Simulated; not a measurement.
**Single-point calculation of HfO₂**

HfO₂ (3 atoms in the cell), computed with DFT, PBE, plane waves, PAW, no spin polarisation.

The structure derives from an entry of the Crystallography Open Database. Some settings of this run were made unusual or wrong on purpose. Figures and captions count atoms from 1; the log counts them from 0 in places.

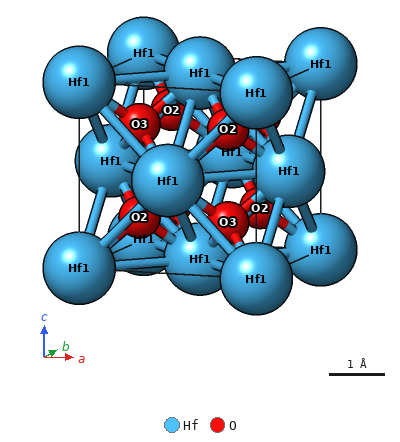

*The structure (ball-and-stick view of the cell 4 times as large as that of the calculation, set on its symmetry axes, seen slightly off an axis; atoms are numbered from 1 in the order of the input).*

Near neighbours in the crystal (not all of them lie inside the picture): Hf has 12 Hf at 2.44 Å and 8 O at 1.49 Å; O has 4 Hf at 1.49 Å.

**The input**
```yaml
crystal:
  lattice:
    - [0.0, 1.72619698, 1.72619698]
    - [1.72619698, 0.0, 1.72619698]
    - [1.72619698, 1.72619698, 0.0]
  atoms:
    - { symbol: Hf, position: [0.0, 0.0, 0.0] }
    - { symbol: O, position: [0.25, 0.25, 0.25] }
    - { symbol: O, position: [0.75, 0.75, 0.75] }
basis:
  ecutwfc: 420
kpoints:
  mp_grid: { grid: [8, 8, 8] }
hamiltonian:
  xc: pbe
scf:
  occupations: { method: fixed }
  max_iter: 80
output:
  forces: true
  eigenvalues: true
  stress: true
```

Run on 1 thread of Intel Xeon @ 2.70GHz, 189 GiB of memory available, shared host.

Launch command:
```bash
dft run input.yaml --threads 1 --pin off --max-ram 3072MiB --backend cpu --events-out ev --progress --plain --runs-dir out
```

**Log**
```
Engine: dft, x86_64-unknown-linux-gnu
Pseudopotentials: kind: paw
Pseudopotential: Hf, paw, valence charge 26, recommended cutoff 420 eV (normal), Hf.paw
Pseudopotential: O, paw, valence charge 6, recommended cutoff 420 eV (normal), O.paw
Functional definition: PBE
  parameter kappa = 0.804
  parameter beta = 0.06672455060314922
  exchange = pbe_x(kappa = kappa, mu = beta*pi^2/3)
  correlation = pbe_c(beta = beta)
Crystal: 3 atoms, lattice volume = 10.287 Å³
Basis set: ecut = 420 eV, 181 PW (Γ), exchange–correlation on 36×36×36 points (8 copies of the dense FFT grid, shifted against one another)
Bands: 23, of which v1, the nominal top of the filled ones, is band 19 counted from 1 (18 counted from 0)
Symmetry: 48 space group operations
Space group: Fm-3m (ITA 225), of the structure as read, at distance tolerance 2.2e-5 Å
k-points: 29 of 512
Non-local potential: Hf, projectors of the file, l = 0: 3, l = 1: 2, l = 2: 2, l = 3: 3
Non-local potential: O, projectors of the file, l = 0: 2, l = 1: 2, l = 2: 1
PAW form: soft (Blöchl's): semilocal exchange-correlation on the pseudo side does not see the compensation charge
PAW one-centre angular grid: Hf, 590 points (default); XC on 64 Gauss nodes
PAW one-centre angular grid: O, 110 points (default); XC on 64 Gauss nodes
Initial density: superposition of atomic densities (neutral atoms: chi_scale 0, normalization atom), corrected by the library's trained network
Initial wavefunctions: pseudopotential atomic-orbital guess
Functional: x = pbe(κ = 0.804, μ = 0.2195149727645171), c = pbe(β = 0.06672455060314922)
SCF iter   1: F=—  HF=-16786.309112 eV  |F-HF|=—  |Δ(HF+E_count)|=         —  Δρ=4.80e-1  dr2=1.60e1  ethr=1.77e-3  ⟨swp⟩=7.1  Hψ=3878  notcnv=0  defer=60
preconditioner: auto → none  [insulator: Δε(μ)=0.167 eV  Ē_g=33.903 eV  n_scr=8 (ndim 8)  ℏωp=71.4 eV  f_vac=0.000  ε∞_Penn≈5.4]
SCF iter   2: F=—  HF=-16780.458952 eV  |F-HF|=—  |Δ(HF+E_count)|=    5.85e0  Δρ=1.51e-1  dr2=1.31e0  ethr=1.77e-3  ⟨swp⟩=7.0  Hψ=2481  notcnv=0  defer=58
SCF iter   3: F=—  HF=-16779.812711 eV  |F-HF|=—  |Δ(HF+E_count)|=   6.46e-1  Δρ=8.39e-2  dr2=3.65e-1  ethr=1.77e-3  ⟨swp⟩=5.1  Hψ=2174  notcnv=0  defer=58
SCF iter   4: F=—  HF=-16779.670039 eV  |F-HF|=—  |Δ(HF+E_count)|=   1.43e-1  Δρ=1.81e-2  dr2=1.08e-2  ethr=9.62e-4  ⟨swp⟩=4.4  Hψ=1582  notcnv=0  defer=60
SCF iter   5: F=—  HF=-16779.678445 eV  |F-HF|=—  |Δ(HF+E_count)|=   8.41e-3  Δρ=8.15e-4  dr2=3.28e-5  ethr=2.84e-5  ⟨swp⟩=4.4  Hψ=1704  notcnv=0  defer=60
SCF iter   6: F=—  HF=-16779.678227 eV  |F-HF|=—  |Δ(HF+E_count)|=   2.18e-4  Δρ=1.52e-4  dr2=1.03e-6  ethr=8.62e-8  ⟨swp⟩=4.3  Hψ=2078  notcnv=0  defer=59
SCF iter   7: F=-16779.678227 eV  HF=-16779.678227 eV  |F-HF|=2.63e-8  |Δ(HF+E_count)|=   4.45e-8  Δρ=1.29e-5  dr2=6.39e-9  ethr=2.63e-10  ⟨swp⟩=21.9  Hψ=7643  notcnv=0
SCF 1 converged in 7 iterations: F = -16779.678227 eV  dr2 = 6.39e-9
  greatest PAW one-centre occupation: 0.999 electrons in one spin orbital (limit 2), on the Hf atom at site 0 (counted from 0), in its partial waves of l = 3
```

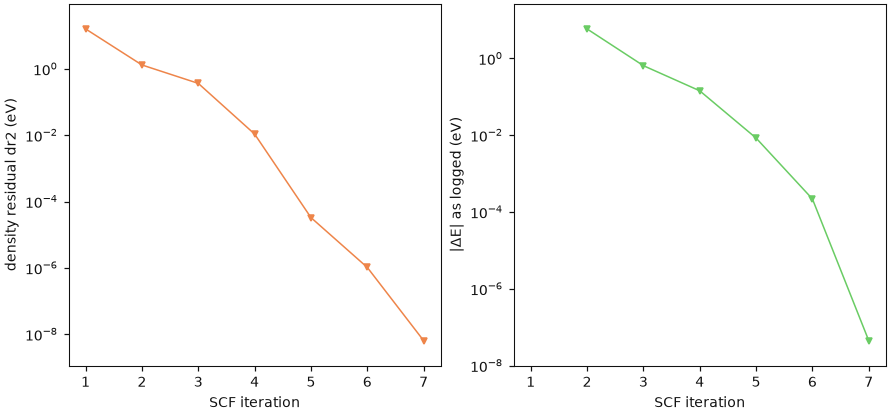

*Convergence of the self-consistent field: density residual dr2 and size of the energy change against the SCF iteration.*

The residual falls at every step.

```
SCF converged after 7 iterations
Free energy (F): -16779.678227 eV
Harris-Foulkes:  -16779.678227 eV  (|F-HF|=2.63e-8)
Internal energy: -16779.678227 eV  (E = F + TS)
E sigma→0 (E₀):  -16779.678227 eV
Fermi energy:    60.036959 eV
--- Per-component energies (eV) ---
  E_band       = 1558.582458
  E_kinetic    = 1013.543898
  E_local      = -1998.523560  (includes V_loc(G=0)·N_el)
  E_nonlocal   = -1084.854192
  E_hartree    = 1462.600553
  E_xc         = -497.485652
  E_vxc        = -520.191657  (∫ρ·V_xc dr)
  E_paw        = -7315.729187  (= ΣΔE_a)
  E_vpaw       = 1223.405106  (= ΣTr[D̂ρ^β])
  E_aug_tail   = 0.006561  (compensation charges beyond the density's cutoff)
  E_ewald      = -8359.236649
  E_smearing   = -0.000000  (= −TS)
  E_closure    = 0.000000  (closes the sum)
  Σ components = -16779.678227   (vs F -16779.678227, Δ=0.00e0)
--- Forces (eV/Å), atoms counted from 1 ---
  atom   1  Hf    -0.00000000     0.00000000     0.00000000
  atom   2  O     -0.00000000    -0.00000000    -0.00000000
  atom   3  O     -0.00000000     0.00000000     0.00000000
  max |Σ_I F_I| component: 6.48e-17 eV/Å
--- Stress (GPa, compression-positive) ---
     3086.011577      -0.000000       0.000000
       -0.000000    3086.011577      -0.000000
        0.000000       0.000000    3086.011577
  P = ⅓ Tr σ = 3086.0116 GPa (30860.116 kbar)
--- Band table (eV; the first three rows and the last of 29) ---
  k-point 0: bands = ["-7.4195", "27.4260", "27.4260", "27.4260", "33.8269", "36.3725", "37.9107", "37.9107", "37.9107", "46.4202", "46.4202", "46.4202", "49.1800", "49.1800", "49.1800", "52.7265", "57.3681", "57.3681", "57.3681", "60.0809", "60.0809", "70.8415", "87.1244"]
  k-point 1: bands = ["-7.1240", "24.0382", "26.9472", "26.9472", "33.9895", "36.8634", "38.6204", "38.6204", "41.3498", "46.4895", "46.4895", "46.5112", "49.1638", "49.1638", "49.1847", "52.9955", "55.3914", "55.3914", "57.1468", "63.1184", "63.1184", "71.2795", "84.2349"]
  k-point 2: bands = ["-6.3407", "19.2713", "25.9997", "25.9997", "32.2804", "39.8524", "39.8524", "40.0073", "45.3801", "46.7766", "46.7766", "47.5246", "49.0786", "49.0786", "49.1961", "53.8477", "54.4904", "54.4904", "57.1200", "66.5170", "66.5170", "70.3298", "83.1576"]
  k-point 28: bands = ["-4.0789", "17.0546", "17.0546", "21.0400", "38.2776", "38.2776", "43.1609", "46.1440", "46.6336", "48.1006", "48.1006", "48.8345", "49.1129", "49.1129", "50.8997", "51.5138", "57.6988", "57.6988", "58.0621", "68.3770", "69.1164", "79.1545", "79.1545"]
```

**Outcome**

- outcome: converged
- space group (tolerance 0.01 Å): Fm-3m (225)
- electrons treated: 38
- free energy: −16779.6782 eV
- Fermi energy: 60.037 eV
- gap on the k-point mesh: 0.04 eV
- pressure: 3086.01 GPa
- largest force (length of the vector): under 0.001 eV/Å
- wall time: 1.8 s
- peak memory: 0.29 GiB

**What went wrong**

This input holds a deliberate fault: a lattice far too small (`crystal.lattice`). The atoms are squeezed together and the pressure is enormous. The run converged all the same; its numbers are those of the faulty input and shouldn't be used.
